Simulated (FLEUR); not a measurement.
## Magnetic state of NaMoO2 from several starts

A self-consistent run ends on one state, which hangs on the start. Several orders of NaMoO2 are started in FLEUR and their energies compared.

Program: FLEUR MaX-R8.1. Level of theory: PBE; all-electron FLAPW, Dirac cores, scalar-relativistic bands. Results are calculated unless marked as measured.

### Step 1. The starting structure

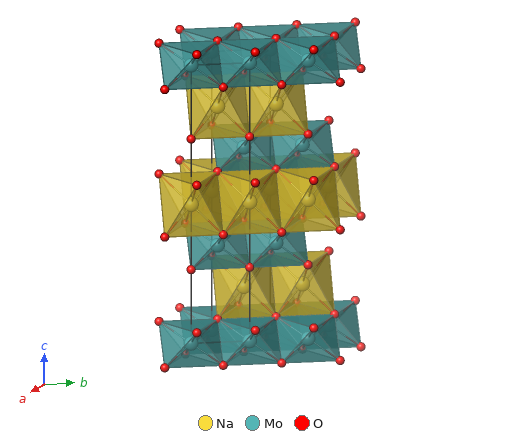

The cell as given, slightly off an axis (sodium yellow, molybdenum teal, oxygen red). 1×2×1 cells are drawn. This picture shows the conventional cell, with its axes. Some periodic images of atoms are drawn too.

The cell comes from a database of computed structures and need not be the stable phase.

### Step 2. Order 1, typed as ferro +

The parallel start is the test of whether parallel moments hold.

inpgen writes inp.xml from crystal.txt; cutoffs, mixing, functional, smearing and local orbitals are then set in the file. The k list default-1 (kpts.xml, not shown) is a Γ-centred 8×8×8 mesh; where the ranks do not divide the number of points, some are split in two of half the weight.

inp.xml reads:

```
<?xml version="1.0" encoding="UTF-8" standalone="no"?>
<fleurInput fleurInputVersion="0.39">
   <comment>
      NaMoO2
   </comment>
   <calculationSetup>
      <cutoffs Kmax="4.2" Gmax="14.7" GmaxXC="14.7" numbands="0"/>
      <scfLoop itmax="90" minDistance="0.00002" maxIterBroyd="6" imix="Anderson" alpha="0.05" precondParam="0.0" spinf="2.0" sdNocoIR="T"/>
      <coreElectrons ctail="T" frcor="F" kcrel="0" coretail_lmax="0"/>
      <xcFunctional name="pbe" relativisticCorrections="F"/>
      <magnetism jspins="2"/>
      <soc l_soc="F" theta="0.0" phi="0.0" spav="F"/>
      <expertModes spex="0" secvar="F"/>
      <geometryOptimization l_f="F" forcealpha="1.0" forcemix="BFGS" epsdisp="0.00001" epsforce="0.00001"/>
      <ldaU l_linMix="F" mixParam="0.05" spinf="1.0"/>
   </calculationSetup>
   <cell>
      <bzIntegration valenceElectrons="35.0" mode="gauss" fermiSmearingEnergy="0.00183747">
         <kPointListSelection listName="default-1"/>
         <xi:include xmlns:xi="http://www.w3.org/2001/XInclude" href="kpts.xml"> </xi:include>
      </bzIntegration>
      <xi:include xmlns:xi="http://www.w3.org/2001/XInclude" href="sym.xml"> </xi:include>
      <bulkLattice scale="1.0">
         <bravaisMatrix>
            <row-1>    3.0552627072300593     1.7639567465205421     9.8630793282319598</row-1>
            <row-2>   -3.0552627072300593     1.7639567465205421     9.8630793282319598</row-2>
            <row-3>    0.0000000000000000    -3.5279134928710087     9.8630793282508584</row-3>
         </bravaisMatrix>
      </bulkLattice>
   </cell>
   <atomSpecies>
      <species name="Sodium (Na)" element="Na" atomicNumber="11">
         <mtSphere radius="2.8" gridPoints="925" logIncrement="0.012"/>
         <atomicCutoffs lmax="10" lnonsphr="8"/>
         <electronConfig flipSpins="F">
            <coreConfig>(1s1/2)</coreConfig>
            <valenceConfig>(2s1/2) (2p1/2) (2p3/2) (3s1/2)</valenceConfig>
            <stateOccupation state="(3s1/2)" spinUp="0.500000" spinDown="0.500000"/>
         </electronConfig>
         <energyParameters s="3" p="3" d="3" f="4"/>
         <lo type="SCLO" l="0" n="2" eDeriv="0"/>
         <lo type="SCLO" l="1" n="2" eDeriv="0"/>
      </species>
      <species name="Molybdenum2.000" element="Mo" atomicNumber="42">
         <mtSphere radius="2.53" gridPoints="837" logIncrement="0.015"/>
         <atomicCutoffs lmax="10" lnonsphr="8"/>
         <electronConfig flipSpins="F">
            <coreConfig>(1s1/2) (2s1/2) (2p1/2) (2p3/2) (3s1/2) (3p1/2) (3p3/2) (3d3/2) (3d5/2)</coreConfig>
            <valenceConfig>(4s1/2) (4p1/2) (4p3/2) (5s1/2) (4d3/2) (4d5/2)</valenceConfig>
            <stateOccupation state="(5s1/2)" spinUp="0.5" spinDown="0.5"/>
            <stateOccupation state="(4d3/2)" spinUp="1.0" spinDown="1.0"/>
            <stateOccupation state="(4d5/2)" spinUp="2.5" spinDown="0.5"/>
         </electronConfig>
         <energyParameters s="5" p="5" d="4" f="4"/>
         <lo type="SCLO" l="0" n="4" eDeriv="0"/>
         <lo type="SCLO" l="1" n="4" eDeriv="0"/>
      </species>
      <species name="Oxygen (O)" element="O" atomicNumber="8">
         <mtSphere radius="1.43" gridPoints="473" logIncrement="0.022"/>
         <atomicCutoffs lmax="6" lnonsphr="4"/>
         <electronConfig flipSpins="F">
            <coreConfig>(1s1/2)</coreConfig>
            <valenceConfig>(2s1/2) (2p1/2) (2p3/2)</valenceConfig>
            <stateOccupation state="(2p1/2)" spinUp="0.666667" spinDown="0.666667"/>
            <stateOccupation state="(2p3/2)" spinUp="1.333333" spinDown="1.333333"/>
         </electronConfig>
         <energyParameters s="2" p="2" d="3" f="4"/>
      </species>
   </atomSpecies>
   <atomGroups>
      <atomGroup species="Sodium (Na)">
         <relPos label="                   1">1.000/2.000 1.000/2.000 1.000/2.000</relPos>
         <force calculate="T" relaxXYZ="TTT"/>
      </atomGroup>
      <atomGroup species="Molybdenum2.000">
         <relPos label="                   2">.0000000000 .0000000000 .0000000000</relPos>
         <force calculate="T" relaxXYZ="TTT"/>
      </atomGroup>
      <atomGroup species="Oxygen (O)">
         <relPos label="                   3">.2651039500 .2651039500 .2651039500</relPos>
         <relPos label="                   4">-.2651039500 -.2651039500 -.2651039500</relPos>
         <force calculate="T" relaxXYZ="TTT"/>
      </atomGroup>
   </atomGroups>
   <output dos="F" band="F" slice="F">
      <bandDOS minEnergy="-.5*Htr" maxEnergy="0.5*Htr" sigma="0.015" storeEVData="T"/>
      <plotting iplot="0" polar="F">
         <plot TwoD="T" vec1="  1.0  0.0  0.0" vec2="  0.0  1.0  0.0" vec3="  0.0  0.0  1.0" zero="  0.0  0.0  0.0" file="plot"/>
      </plotting>
      <moessbauerParams electricFieldGradient="F" isomerShift="F" coreHyperfine="F" valenceHyperfine="F"/>
   </output>
</fleurInput>
```

crystal.txt reads:

```
NaMoO2
&input film=F cartesian=F /
1.61677539801  0.93344571129  5.21931680990
-1.61677539801  0.93344571129  5.21931680990
0.00000000000  -1.86689142249  5.21931680991
1.8897261246
1.0 1.0 1.0

4
11 0.50000000000  0.50000000000  0.50000000000
42 0.00000000000  0.00000000000  0.00000000000 : 2.000
8 0.26510395000  0.26510395000  0.26510395000
8 0.73489605000  0.73489605000  0.73489605000

&kpt div1=8 div2=8 div3=8 gamma=T /
```

Run with:

```bash
> OMP_NUM_THREADS=1 inpgen -f crystal.txt > inpgen.log  # inp.xml is then edited as shown
> OMP_NUM_THREADS=1 mpirun -n 4 fleur_MPI > fleur.log
```

Output:

```text
Welcome to FLEUR        (www.flapw.de)
      MaX-Release 8.1          (www.max-centre.eu)

 ========== k-point set info ==========
 Selected k-point list: default-1
 k-point list type: mesh
 0 x 0 x 0
 Number of k points: 68

 ------------Calculation Setup---------------------------
 Number of MPI-tasks      :            4
 Number of PE/node        :            4
 Number of OMP-threads    :            1
 k-points in parallel     :            4
 pe's per k-point         :            1
 No of k-point loops      :           17
 Eigenvalue solver        :       lapack
 Number of basis functions:          434
 Approximate size of matrices (H+S) per k-point:         0.003 GB
 --------------------------------------------------------
 Iteration:     1   Distance:      28.44870075 me/bohr^3
 Iteration:     2   Distance:      23.71984188 me/bohr^3
 Iteration:     3   Distance:       9.91403720 me/bohr^3
 Iteration:     4   Distance:       8.85918261 me/bohr^3
 Iteration:     5   Distance:       4.87354090 me/bohr^3
 Iteration:     6   Distance:       4.73469009 me/bohr^3
 Iteration:     7   Distance:       3.82679160 me/bohr^3
 Iteration:     8   Distance:       3.43436372 me/bohr^3
 Iteration:     9   Distance:       3.67240615 me/bohr^3
 Iteration:    10   Distance:       2.57448685 me/bohr^3
[... 35 iterations left out ...]
 Iteration:    46   Distance:       0.00176444 me/bohr^3
 Iteration:    47   Distance:       0.00173444 me/bohr^3
 Iteration:    48   Distance:       0.00041773 me/bohr^3
 Iteration:    49   Distance:       0.00019952 me/bohr^3
 Iteration:    50   Distance:       0.00018626 me/bohr^3
 Iteration:    51   Distance:       0.00008148 me/bohr^3
 Iteration:    52   Distance:       0.00007983 me/bohr^3
 Iteration:    53   Distance:       0.00007134 me/bohr^3
 Iteration:    54   Distance:       0.00003671 me/bohr^3
 Iteration:    55   Distance:       0.00001918 me/bohr^3

 ********************************************************************
 Run finished successfully
 Stop message:
   all done
 ********************************************************************

--- out.xml (last complete iteration) ---
<iteration numberForCurrentRun="   55" overallNumber="   55">
         [... left out ...]
         <FermiEnergy value="0.4040872676" units="Htr"/>
         <valenceDensity>
            <mtCharges spin="1">
               <mtCharge atomType="1" total="4.3415166" s="1.0796792" p="3.1151099" d="0.0928816" f="0.0356514"/>
               <mtCharge atomType="2" total="6.6207168" s="1.1212276" p="3.1250758" d="2.2742855" f="0.0751102"/>
               <mtCharge atomType="3" total="2.3136294" s="0.7126828" p="1.5953293" d="0.0050005" f="0.0005265"/>
            </mtCharges>
            <mtCharges spin="2">
               <mtCharge atomType="1" total="4.3389609" s="1.0805839" p="3.1161870" d="0.0918291" f="0.0335809"/>
               <mtCharge atomType="2" total="5.6890522" s="1.1154119" p="3.1199485" d="1.3593542" f="0.0695987"/>
               <mtCharge atomType="3" total="2.2722077" s="0.7121660" p="1.5560355" d="0.0036529" f="0.0002951"/>
            </mtCharges>
            <spinDependentCharge spin="1" total="18.0631463" interstitial="2.4736540" mtSpheres="15.5894922"/>
            <spinDependentCharge spin="2" total="16.9368537" interstitial="2.3644252" mtSpheres="14.5724285"/>
            <totalCharge value="34.9999999888"/>
         </valenceDensity>
         [... left out ...]
         <allElectronCharges>
            <spinDependentCharge spin="1" total="35.0631463" interstitial="2.4736552" mtSpheres="32.5894911"/>
            <spinDependentCharge spin="2" total="33.9368537" interstitial="2.3644264" mtSpheres="31.5724274"/>
            <totalCharge value="68.9999999839"/>
         </allElectronCharges>
         <magneticMomentsInMTSpheres units="muBohr">
            <globalMagMoment atomType="1" vec="0.00000   0.00000   0.00256"/>
            <localMagMoment atomType="1" vec="0.00000   0.00000   0.00256"/>
            <globalMagMoment atomType="2" vec="0.00000   0.00000   0.93166"/>
            <localMagMoment atomType="2" vec="0.00000   0.00000   0.93166"/>
            <globalMagMoment atomType="3" vec="0.00000   0.00000   0.04142"/>
            <localMagMoment atomType="3" vec="0.00000   0.00000   0.04142"/>
         </magneticMomentsInMTSpheres>
         <moessbauerParams unitsHFF="kG" unitsIS="e/bohr^3" unitsEFG="Htr/bohr^2">
         </moessbauerParams>
         <totalEnergy value="    -4362.5765398722" units="Htr">
            <sumOfEigenvalues value="    -2561.0468670583">
               <coreElectrons value="-2547.9215686165"/>
               <valenceElectrons value="-13.1252984418"/>
            </sumOfEigenvalues>
            <densityCoulombPotentialIntegral value="-6870.2454321875"/>
            <densityEffectivePotentialIntegral value="-7072.2871368556"/>
            <chargeDenXCDenIntegral value="-155.3809463702"/>
            <FockExchangeEnergyValence value="0.0000000000"/>
            <FockExchangeEnergyCore value="0.0000000000"/>
            <atomTypeDependentContributions atomType="1">
               <electronNucleiInteractionDifferentMTs value="195.3517404979"/>
               <MadelungTerm value="-3.0151480828"/>
            </atomTypeDependentContributions>
            <atomTypeDependentContributions atomType="2">
               <electronNucleiInteractionDifferentMTs value="4881.4541597617"/>
               <MadelungTerm value="-20.4558410275"/>
            </atomTypeDependentContributions>
            <atomTypeDependentContributions atomType="3">
               <electronNucleiInteractionDifferentMTs value="173.1088088324"/>
               <MadelungTerm value="-9.9274490034"/>
            </atomTypeDependentContributions>
            <tkbTimesEntropy value="0.0000000000"/>
            <freeEnergy value="-4362.5765398722"/>
            <extrapolationTo0K value="-4362.5765398722"/>
         </totalEnergy>
         <densityConvergence units="me/bohr^3">
            <chargeDensity spin="1" distance="0.0000137875"/>
            <chargeDensity spin="2" distance="0.0000121540"/>
            <overallChargeDensity distance="0.0000175403"/>
            <spinDensity distance="0.0000191825"/>
         </densityConvergence>
      </iteration>
```

Wall time 2.8 min (4 MPI ranks of Arm Neoverse V2, shared host); peak memory 0.33 GiB; 11 min of CPU time.

Spin moment in the muffin-tin sphere by atom:

| atom | spin moment in the muffin-tin sphere (μB) |
| --- | --- |
| Na1 | 0.003 |
| Mo2 | 0.932 |
| O3 | 0.041 |
| O4 | 0.041 |

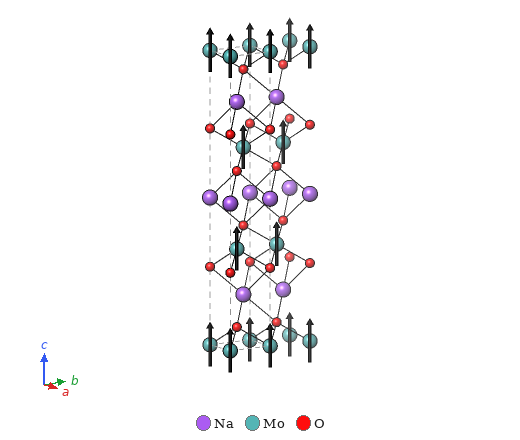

Spin moment in the muffin-tin sphere as arrows, the longest 0.932 μB. Up and down stand for the sign. Arrows give size and sign along the axis of quantisation, drawn up and down the page. Bonds to atoms that aren't drawn are left out. 1×2×1 conventional cells are drawn. Some periodic images of atoms are drawn too.

Numbers from this step:

* free energy: -118711.7553 eV
* program's band gap on this mesh (in a metal only a level spacing): 0 eV
* magnetization: 1.126 μB
* final state: ferromagnetic

After 55 cycles the largest moment stands at 0.932 μB.

### Step 3. Start 2: antiferro q=(1/2,1/2,1/2) +-

Another pattern of signs weighs the neighbour shells otherwise.

The cell is doubled to 8 atoms to hold this order. The mesh is halved along the doubled vector, so that both cells sample the same points. The k list default-1 (kpts.xml, not shown) is a Γ-centred 4×8×8 mesh.

inp.xml, as its differences from that of step 2:

```diff
@@ -17,3 +17,3 @@
    <cell>
-      <bzIntegration valenceElectrons="35.0" mode="gauss" fermiSmearingEnergy="0.00183747">
+      <bzIntegration valenceElectrons="70.0" mode="gauss" fermiSmearingEnergy="0.00183747">
          <kPointListSelection listName="default-1"/>
@@ -24,5 +24,5 @@
          <bravaisMatrix>
-            <row-1>    3.0552627072300593     1.7639567465205421     9.8630793282319598</row-1>
-            <row-2>   -3.0552627072300593     1.7639567465205421     9.8630793282319598</row-2>
-            <row-3>    0.0000000000000000    -3.5279134928710087     9.8630793282508584</row-3>
+            <row-1>    6.1105254144412218     3.5279134930599811    19.7261586564450262</row-1>
+            <row-2>   -0.0000000000188973     3.5279134930410843    19.7261586564450262</row-2>
+            <row-3>    3.0552627072111624    -1.7639567463504666    19.7261586564828200</row-3>
          </bravaisMatrix>
@@ -57,2 +57,16 @@
       </species>
+      <species name="Molybdenum-2.000" element="Mo" atomicNumber="42">
+         <mtSphere radius="2.53" gridPoints="837" logIncrement="0.015"/>
+         <atomicCutoffs lmax="10" lnonsphr="8"/>
+         <electronConfig flipSpins="F">
+            <coreConfig>(1s1/2) (2s1/2) (2p1/2) (2p3/2) (3s1/2) (3p1/2) (3p3/2) (3d3/2) (3d5/2)</coreConfig>
+            <valenceConfig>(4s1/2) (4p1/2) (4p3/2) (5s1/2) (4d3/2) (4d5/2)</valenceConfig>
+            <stateOccupation state="(5s1/2)" spinUp="0.5" spinDown="0.5"/>
+            <stateOccupation state="(4d3/2)" spinUp="1.0" spinDown="1.0"/>
+            <stateOccupation state="(4d5/2)" spinUp="0.5" spinDown="2.5"/>
+         </electronConfig>
+         <energyParameters s="5" p="5" d="4" f="4"/>
+         <lo type="SCLO" l="0" n="4" eDeriv="0"/>
+         <lo type="SCLO" l="1" n="4" eDeriv="0"/>
+      </species>
       <species name="Oxygen (O)" element="O" atomicNumber="8">
@@ -71,3 +85,4 @@
       <atomGroup species="Sodium (Na)">
-         <relPos label="                   1">1.000/2.000 1.000/2.000 1.000/2.000</relPos>
+         <relPos label="                   1">-1.000/4.000 1.000/2.000 1.000/2.000</relPos>
+         <relPos label="                   2">1.000/4.000 1.000/2.000 1.000/2.000</relPos>
          <force calculate="T" relaxXYZ="TTT"/>
@@ -75,3 +90,7 @@
       <atomGroup species="Molybdenum2.000">
-         <relPos label="                   2">.0000000000 .0000000000 .0000000000</relPos>
+         <relPos label="                   3">.0000000000 .0000000000 .0000000000</relPos>
+         <force calculate="T" relaxXYZ="TTT"/>
+      </atomGroup>
+      <atomGroup species="Molybdenum-2.000">
+         <relPos label="                   4">1.000/2.000 .0000000000 .0000000000</relPos>
          <force calculate="T" relaxXYZ="TTT"/>
@@ -79,4 +98,9 @@
       <atomGroup species="Oxygen (O)">
-         <relPos label="                   3">.2651039500 .2651039500 .2651039500</relPos>
-         <relPos label="                   4">-.2651039500 -.2651039500 -.2651039500</relPos>
+         <relPos label="                   5">-.1325519750 .2651039500 .2651039500</relPos>
+         <relPos label="                   8">.1325519750 -.2651039500 -.2651039500</relPos>
+         <force calculate="T" relaxXYZ="TTT"/>
+      </atomGroup>
+      <atomGroup species="Oxygen (O)">
+         <relPos label="                   6">.3674480250 .2651039500 .2651039500</relPos>
+         <relPos label="                   7">-.3674480250 -.2651039500 -.2651039500</relPos>
          <force calculate="T" relaxXYZ="TTT"/>
```

crystal.txt reads:

```
NaMoO2
&input film=F cartesian=F /
3.23355079601  1.86689142259  10.43863361979
-0.00000000001  1.86689142258  10.43863361979
1.61677539800  -0.93344571120  10.43863361981
1.8897261246
1.0 1.0 1.0

8
11 0.75000000000  0.50000000000  0.50000000000
11 0.25000000000  0.50000000000  0.50000000000
42 0.00000000000  0.00000000000  0.00000000000 : 2.000
42 0.50000000000  0.00000000000  0.00000000000 : -2.000
8 0.86744802500  0.26510395000  0.26510395000
8 0.36744802500  0.26510395000  0.26510395000
8 0.63255197500  0.73489605000  0.73489605000
8 0.13255197500  0.73489605000  0.73489605000

&kpt div1=4 div2=8 div3=8 gamma=T /
```

Output:

```text
[banner, memory and clock lines left out]
Welcome to FLEUR        (www.flapw.de)
      MaX-Release 8.1          (www.max-centre.eu)

 ========== k-point set info ==========
 Selected k-point list: default-1
 k-point list type: mesh
 0 x 0 x 0
 Number of k points: 80

 [... set-up left out ...]
 Iteration:     1   Distance:      28.43786814 me/bohr^3
 Iteration:     2   Distance:      23.71493258 me/bohr^3
 Iteration:     3   Distance:       9.87851753 me/bohr^3
 Iteration:     4   Distance:       8.85179990 me/bohr^3
 Iteration:     5   Distance:       4.25763616 me/bohr^3
 Iteration:     6   Distance:       5.07597394 me/bohr^3
 Iteration:     7   Distance:       4.14586402 me/bohr^3
 Iteration:     8   Distance:       2.93026028 me/bohr^3
[... lines left out ...]
 Iteration:    13   Distance:       4.13474364 me/bohr^3
 Iteration:    14   Distance:       3.27718917 me/bohr^3
 Iteration:    15   Distance:       2.11273819 me/bohr^3
 Iteration:    16   Distance:       1.04625596 me/bohr^3
 Iteration:    17   Distance:       1.00485785 me/bohr^3
 Iteration:    18   Distance:       0.52431989 me/bohr^3

--- out.xml (last complete iteration) ---
<iteration numberForCurrentRun="   18" overallNumber="   18">
         [... left out ...]
         <FermiEnergy value="0.4027547776" units="Htr"/>
         [... left out ...]
         <magneticMomentsInMTSpheres units="muBohr">
            <globalMagMoment atomType="1" vec="0.00000   0.00000   0.00006"/>
            <globalMagMoment atomType="2" vec="0.00000   0.00000   2.41233"/>
            <globalMagMoment atomType="3" vec="0.00000   0.00000  -2.41275"/>
            <globalMagMoment atomType="4" vec="0.00000   0.00000  -0.09768"/>
            <globalMagMoment atomType="5" vec="0.00000   0.00000   0.09758"/>
         </magneticMomentsInMTSpheres>
         [... left out ...]
         <totalEnergy value="    -8725.1635313125" units="Htr">
            <sumOfEigenvalues value="    -5120.8992268402">
               <coreElectrons value="-5094.9811177059"/>
               <valenceElectrons value="-25.9181091343"/>
            </sumOfEigenvalues>
         [... left out ...]
            <freeEnergy value="-8725.1635313125"/>
            <extrapolationTo0K value="-8725.1635313125"/>
         </totalEnergy>
         <densityConvergence units="me/bohr^3">
            <chargeDensity spin="1" distance="0.2894503339"/>
            <chargeDensity spin="2" distance="0.3089760356"/>
            <overallChargeDensity distance="0.2891090284"/>
            <spinDensity distance="0.5243198855"/>
         </densityConvergence>
      </iteration>
```

Elapsed: 8.3 min, on 4 MPI ranks; peak memory 1.1 GiB.

The run was cut off at its time limit.

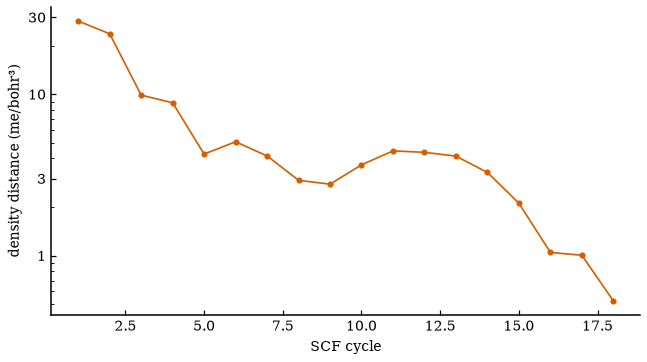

Distance of input and output densities by cycle.

After 18 cycles the density distance stands at 0.52 me/bohr³, still falling.

(Continued in part 2 of 3.)

[Logs and program files are shortened in this print: banners, set-up blocks, solver, clock and traceback lines can be left out without a mark of their own.]

[Logs are printed without paths, hosts, clocks, repeated set-up lines and the standing remarks that a program may print on its own settings, such as how far it seeks lower states.]

[Hosts, paths, dates, database ids (printed as entryN), source tags and the programs' standing remarks are cut or masked in the printed files.]

[Where a cell is said to come from a database of computed structures, the database is the Materials Project.]
